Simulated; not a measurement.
# Hg: what changed settings do

Aim: change settings of a sound input for Hg at random, sound and unsound, see how each run ends, and step back from each failure until it runs.

Method: DFT PBE, scalar-relativistic, plane waves, PAW for the reference; the trials change it, as their inputs show.

6 further runs of the same task are left out: 4 that didn't finish, 2 set aside as unsound or not needed.

**1. Starting point**

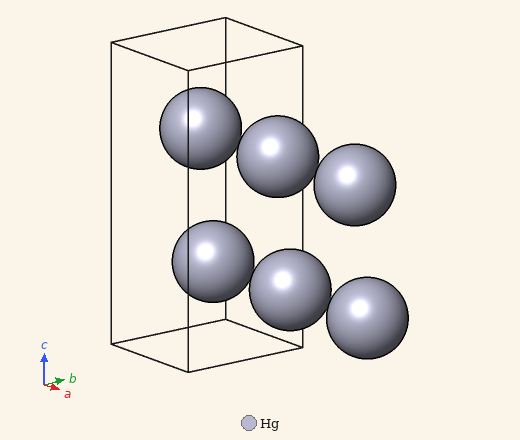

The starting structure, seen slightly off an axis (mercury light grey). 3×1×1 cells are drawn.

Coordinates:

```xyz
2
Lattice="3.4618 0.0000 0.0000 -1.7309 2.9980 0.0000 0.0000 0.0000 5.4875" Properties=species:S:1:pos:R:3 pbc="T T T"
Hg    1.7309    0.9993    4.1157
Hg    0.0000    1.9987    1.3719
```

The structure comes from the Materials Project (structure only); it is used as listed.

**2. The reference input**

Contents of input.yaml:

```yaml
crystal:
  lattice:
    - [3.4618096384, 0.0, 0.0]
    - [-1.7309048192, 2.9980150899, 0.0]
    - [0.0, 0.0, 5.48754828]
  atoms:
    - { symbol: Hg, position: [0.66666667, 0.33333333, 0.75] }
    - { symbol: Hg, position: [0.33333333, 0.66666667, 0.25] }
basis:
  ecutwfc: 420
kpoints:
  mp_grid: { grid: [6, 6, 4] }
hamiltonian:
  xc: pbe
scf:
  occupations: { method: gaussian, width: 0.1 }
output:
  forces: true
  stress: true
  eigenvalues: true
```

It was run beforehand and gave: -13813.4430 eV/atom at zero smearing, pressure 1.17 GPa, largest force 0.000 eV/Å, no gap on the mesh, in 6 SCF cycles and 2.6 s.

The inputs are trials, many of them unsound on purpose. Their numbers show the effect of the settings and aren't properties of the material. Energies are extrapolated to zero smearing. Many trials also carry a cap on SCF cycles, which stays when other changes are undone.

**3. Trial 1**

Contents of input.yaml:

```yaml
crystal:
  lattice:
    - [3.4618096384, 0.0, 0.0]
    - [-1.7309048192, 2.9980150899, 0.0]
    - [0.0, 0.0, 5.48754828]
  atoms:
    - { symbol: Hg, position: [0.6666666667, 0.3333333333, 0.75] }
    - { symbol: Hg, position: [0.3333333333, 0.6666666667, 0.25] }
basis:
  ecutwfc: 420
kpoints:
  mp_grid: { grid: [3, 6, 3], shift: [0.25, 0.25, 0.25] }
hamiltonian:
  xc: pbe
scf:
  occupations: { method: gaussian, width: 0.1 }
output:
  forces: true
  stress: true
  eigenvalues: true
```

Run with:

```console
> dft run input.yaml --threads 1 --pin off --max-ram 1331MiB --backend cpu --events-out ev --progress --plain --runs-dir out
```

The program printed (excerpt; [...] marks lines left out):

```text
Warning: crystal.symmetry: narrowed to the stabiliser of the k-point mesh — unitary ops 24 → 4; excluded 20 operations that carry the 3×6×3 mesh (shift [0.25, 0.25, 0.25]) neither onto itself nor onto its reverse (the run samples exactly the mesh kpoints.mp_grid names, as under [...]
Warning: RAYON_NUM_THREADS=1 ignored (pool sized by the plan → 1); use --threads N
[...]
Pseudopotentials: kind: paw
Pseudopotential: Hg, paw, valence charge 20, recommended cutoff 420 eV (normal), Hg.paw
Functional definition: PBE
[...]
Crystal: 2 atoms, lattice volume = 56.953 Å³
Basis set: ecut = 420 eV, 1093 PW (Γ), exchange–correlation on 48×48×80 points (8 copies of the dense FFT grid, shifted against one another)
Bands: 24, of which v1, the nominal top of the filled ones, is band 20 counted from 1 (19 counted from 0)
Symmetry: 4 space group operations
k-points: 27 of 54
[...]
SCF iter   1: F=—  HF=-27626.905568 eV  |F-HF|=—  |Δ(HF+E_count)|=         —  Δρ=2.16e-3  dr2=2.31e-3  ethr=1.77e-3  ⟨swp⟩=5.7  Hψ=2423  notcnv=0
[...]
SCF iter   6: F=-27626.906683 eV  HF=-27626.906683 eV  |F-HF|=3.32e-8  |Δ(HF+E_count)|=   5.82e-7  Δρ=5.65e-6  dr2=2.07e-8  ethr=2.50e-10  ⟨swp⟩=5.6  Hψ=2610  notcnv=0
[...]
SCF converged after 6 iterations
Free energy (F): -27626.906683 eV
[...]
E sigma→0 (E₀):  -27626.906683 eV
Fermi energy:    11.241549 eV
[...]
--- Forces (eV/Å), atoms counted from 1 ---
  atom   1  Hg     0.00000000    -0.00560754     0.00000000
  atom   2  Hg     0.00000000     0.00560754     0.00000000
[...]
--- Stress (GPa, compression-positive) ---
        1.131423       0.000000       0.366038
        0.000000       1.176346       0.000000
        0.366038       0.000000       0.683943
  P = ⅓ Tr σ = 0.9972 GPa (9.972 kbar)
--- Band table (eV; the first three rows and the last of 27) ---
  k-point 0: bands = ["-102.8849", "-102.8846", "-51.3429", "-51.3291", "-51.3279", "-51.3278", "-51.3261", "-51.3247", "4.0682", "4.4782", "4.9357", "5.0759", "5.0829", "5.1029", "5.1847", "5.2010", "5.2160", "5.6101", "5.7325", "9.3594", "11.7013", "19.9603", "20.7505", "22.9191"]
[...]
```

Run time: 3.2 s. Hardware: 1 thread of an x86-64 CPU, shared host; peak memory 0.33 GiB.

The run converges in 6 SCF iterations on 27 irreducible k-points: energy 10.3 meV per atom below the reference, pressure 1.00 GPa, largest force 0.006 eV/Å, gap between the k-points 0.82 eV. It warns that the mesh lowers the symmetry.

**4. Trial 2**

Contents of input.yaml:

```yaml
crystal:
  lattice:
    - [3.4618096384, 0.0, 0.0]
    - [-1.7309048192, 2.9980150899, 0.0]
    - [0.0, 0.0, 5.48754828]
  atoms:
    - { symbol: Hg, position: [0.6666666667, 0.3333333333, 0.75], spin: 2.0 }
    - { symbol: Hg, position: [0.3333333333, 0.6666666667, 0.25] }
basis:
  ecutwfc: 420
kpoints:
  mp_grid: { grid: [6, 6, 4] }
hamiltonian:
  xc: pw92
scf:
  occupations: { method: gaussian, width: 0.1 }
  lower_state_search: "off"
output:
  forces: true
  stress: true
  eigenvalues: true
  populations: true
magnetization:
  spin_polarized: true
```

Run with:

```console
> dft run input.yaml --threads 1 --pin off --max-ram 1331MiB --backend cpu --events-out ev --progress --plain --runs-dir out
```

The program printed (excerpt; [...] marks lines left out):

```text
Warning: RAYON_NUM_THREADS=1 ignored (pool sized by the plan → 1); use --threads N
[...]
Pseudopotentials: kind: paw
Pseudopotential: Hg, paw, valence charge 20, recommended cutoff 420 eV (normal), Hg.paw
Functional definition: SPW92
[...]
Crystal: 2 atoms, lattice volume = 56.953 Å³
Basis set: ecut = 420 eV, 1093 PW (Γ)
Bands: 26, of which v1, the nominal top of the filled ones, is band 20 counted from 1 (19 counted from 0)
Symmetry: 12 space group operations
Space group: P-6m2 (ITA 187), of the structure as read, at distance tolerance 3.8e-5 Å
Magnetic group: BNS 187.209 (UNI 1439), of the structure as read, at distance tolerance 3.8e-5 Å
k-points: 21 of 144 (time reversal used)
[...]
Starting moments: Σ|m| = 2 μB on 1 of 2 sites
[...]
SCF iter   1: F=—  HF=-27044.119110 eV  |F-HF|=—  |Δ(HF+E_count)|=         —  Δρ=7.21e-2 (↑7.21e-2 ↓6.23e-2)  dr2=2.22e-1  dr2_m=2.34e0  M=0.014 μB ∫|m|=0.123 μB  β_m=0.30  ethr=5.56e-4  ⟨swp⟩=1.0  Hψ=5697  notcnv=0
[...]
WARN: the starting moments were not kept: the SCF closed with an absolute magnetisation of 2.7e-7 μB, where they sum to 2 μB in size (1 site). That is at most 0.1 of that sum. Measured as dr2_m measures the in/out step, that magnetisation stands 9.6e-15 eV from none, at or under the [...]
SCF converged after 12 iterations
Magnetization: -0.0000 μB (20.0000 up, 20.0000 down)
Absolute magnetization: 0.0000 μB (∫|ρ↑−ρ↓|, with the PAW one-centre terms)
Spin contamination: 0.0000 ħ² per cell (⟨S²⟩ above its minimum at these occupations)
Per-site moments (μB) at R_I (Å): [(-4.4011993303752505e-8, 1.4002540311167906), (-7.758843656608716e-9, 1.4002540311167906)]
Free energy (F): -27044.536866 eV
[...]
E sigma→0 (E₀):  -27044.536045 eV
Entropy (-TS):   -0.001643 eV (-0.821 meV/atom)
Fermi energy:    10.390988 eV
[...]
--- Forces (eV/Å), atoms counted from 1 ---
  atom   1  Hg     0.00000000     0.00000000     0.00000000
  atom   2  Hg     0.00000000    -0.00000000     0.00000000
[...]
--- Stress (GPa, compression-positive) ---
       -4.052594       0.000000       0.000000
        0.000000      -4.052594       0.000000
        0.000000       0.000000      -4.053271
  P = ⅓ Tr σ = -4.0528 GPa (-40.528 kbar)
--- Band table (eV; the first three rows and the last of 42) ---
[... band rows left out ...]
[...]
--- Löwdin populations: 2 sites ---
  site symbol       q [e]    m [muB]
     0     Hg     19.8609    -0.0000
     1     Hg     19.8609    -0.0000
  spilling = 0.006954 (of n_electrons = 40.000000)
```

Run time: 16 s. Hardware: 1 thread of an x86-64 CPU, shared host; peak memory 0.35 GiB.

The run converges in 12 SCF iterations on 21 irreducible k-points: pressure -4.05 GPa, no gap on the mesh, cell moment 0.00 μB. It warns that the starting moments were lost.

**5. Trial 3**

Changes to input.yaml since step 2:

```diff
@@ -6,4 +6,5 @@
   atoms:
-    - { symbol: Hg, position: [0.66666667, 0.33333333, 0.75] }
-    - { symbol: Hg, position: [0.33333333, 0.66666667, 0.25] }
+    - { symbol: Hg, position: [0.7206666667, 0.6563333333, 1.3] }
+    - { symbol: Hg, position: [0.3873333333, 0.9896666667, 0.8] }
+total_charge: -0.1
 basis:
@@ -14,2 +15,3 @@
   xc: pbe
+  dispersion: d3bj
 scf:
```

Run with:

```console
> dft run input.yaml --threads 1 --pin off --max-ram 1331MiB --backend cpu --events-out ev --progress --plain --runs-dir out
```

The program printed (excerpt; [...] marks lines left out):

```text
[...]
SCF converged after 6 iterations
Free energy (F): -27626.493237 eV
[...]
E sigma→0 (E₀):  -27626.491790 eV
Entropy (-TS):   -0.002893 eV (-1.447 meV/atom)
Fermi energy:    11.427003 eV
[...]
--- Forces (eV/Å), atoms counted from 1 ---
  atom   1  Hg     0.00000000     0.00000000     0.00000000
  atom   2  Hg     0.00000000    -0.00000000     0.00000000
[...]
--- Stress (GPa, compression-positive) ---
       -1.351958       0.000000       0.000000
       -0.000000      -1.351958       0.000000
        0.000000       0.000000      -0.543002
  P = ⅓ Tr σ = -1.0823 GPa (-10.823 kbar)
--- Band table (eV; the first three rows and the last of 21) ---
  k-point 0: bands = ["-102.9044", "-102.9040", "-51.3595", "-51.3455", "-51.3455", "-51.3431", "-51.3425", "-51.3425", "3.7699", "4.3569", "5.0038", "5.0061", "5.0061", "5.1037", "5.1037", "5.1852", "5.1852", "5.7007", "5.7007", "9.7600", "10.6779", "22.0002", "22.0002", "23.4264", "24.1959"]
[...]
```

Wall time 2.9 s (1 thread of an x86-64 CPU, shared host); peak memory 0.32 GiB.

The run converges in 6 SCF iterations on 21 irreducible k-points: pressure -1.08 GPa (with the neutralising background of the charged cell), no gap on the mesh.

**6. Trial 4**

Contents of input.yaml:

```yaml
crystal:
  lattice:
    - [3.4618096384, 0.0, 0.0]
    - [-1.7309048192, 2.9980150899, 0.0]
    - [0.0, 0.0, 5.48754828]
  atoms:
    - { symbol: Hg, position: [0.6666666667, 0.3333333333, 0.75] }
    - { symbol: Hg, position: [0.3333333333, 0.6666666667, 0.25] }
total_charge: 0.25
basis:
  ecutwfc: 420
kpoints:
  mp_grid: { grid: [6, 6, 4] }
hamiltonian:
  xc: blyp
scf:
  occupations: { method: tetrahedron }
output:
  forces: true
  stress: true
  eigenvalues: true
```

Run with:

```console
> dft run input.yaml --threads 1 --pin off --max-ram 1331MiB --backend cpu --events-out ev --progress --plain --runs-dir out
```

The program printed (excerpt; [...] marks lines left out):

```text
Warning: output.forces, output.stress, relax.cell or npt_langevin: where a Kohn–Sham band that disperses or a degenerate level is filled in part under the method tetrahedron, the forces or the stress that this run publishes need not agree with its energy (scf.occupations.method in the [...]
Warning: RAYON_NUM_THREADS=1 ignored (pool sized by the plan → 1); use --threads N
band count auto-derived: 25 (N_el = 39.8; filled up to band 20; 24 by the electrons, moments and atoms)
[...]
Pseudopotentials: kind: paw
Pseudopotential: Hg, paw, valence charge 20, recommended cutoff 420 eV (normal), Hg.paw
Functional definition: BLYP
[...]
Crystal: 2 atoms, lattice volume = 56.953 Å³
Basis set: ecut = 420 eV, 1093 PW (Γ), exchange–correlation on 48×48×80 points (8 copies of the dense FFT grid, shifted against one another)
Bands: 25, of which v1, the nominal top of the filled ones, is band 20 counted from 1 (19 counted from 0)
Symmetry: 24 space group operations
Space group: P63/mmc (ITA 194), of the structure as read, at distance tolerance 3.8e-5 Å
k-points: 21 of 144
[...]
SCF iter   1: F=—  HF=-27684.897871 eV  |F-HF|=—  |Δ(HF+E_count)|=         —  Δρ=2.87e-2  dr2=5.45e-1  ethr=1.77e-3  ⟨swp⟩=5.6  Hψ=2176  notcnv=0
[...]
SCF iter   7: F=-27684.708237 eV  HF=-27684.708237 eV  |F-HF|=6.08e-8  |Δ(HF+E_count)|=   1.31e-6  Δρ=1.10e-5  dr2=9.30e-8  ethr=2.52e-10  ⟨swp⟩=5.2  Hψ=2351  notcnv=0
[...]
SCF converged after 7 iterations
Stability not checked: this state was not tested for a lower state beside it, because cold or Methfessel-Paxton smearing, or corrected tetrahedra, fill the levels in a way that the test cannot read (fill_not_monotonic; see scf.lower_state_search)
Free energy (F): -27684.708237 eV
[...]
E sigma→0 (E₀):  -27684.708237 eV
Entropy (-TS):   0.000491 eV (0.246 meV/atom)
Fermi energy:    10.804019 eV
[...]
--- Forces (eV/Å), atoms counted from 1 ---
  atom   1  Hg     0.00000000     0.00000000     0.00000000
  atom   2  Hg     0.00000000    -0.00000000     0.00000000
[...]
--- Stress (GPa, compression-positive) ---
        2.453442       0.000000       0.000000
       -0.000000       2.453442       0.000000
        0.000000       0.000000       2.842899
  P = ⅓ Tr σ = 2.5833 GPa (25.833 kbar)
--- Band table (eV; the first three rows and the last of 21) ---
[... band rows left out ...]
[...]
```

Wall time 3.5 s (1 thread of an x86-64 CPU, shared host); peak memory 0.32 GiB.

The run converges in 7 SCF iterations on 21 irreducible k-points: pressure 2.58 GPa (with the neutralising background of the charged cell), no gap on the mesh. It warns that forces and stress under tetrahedra may miss the energy's slope.

[end of part 1 of 2]
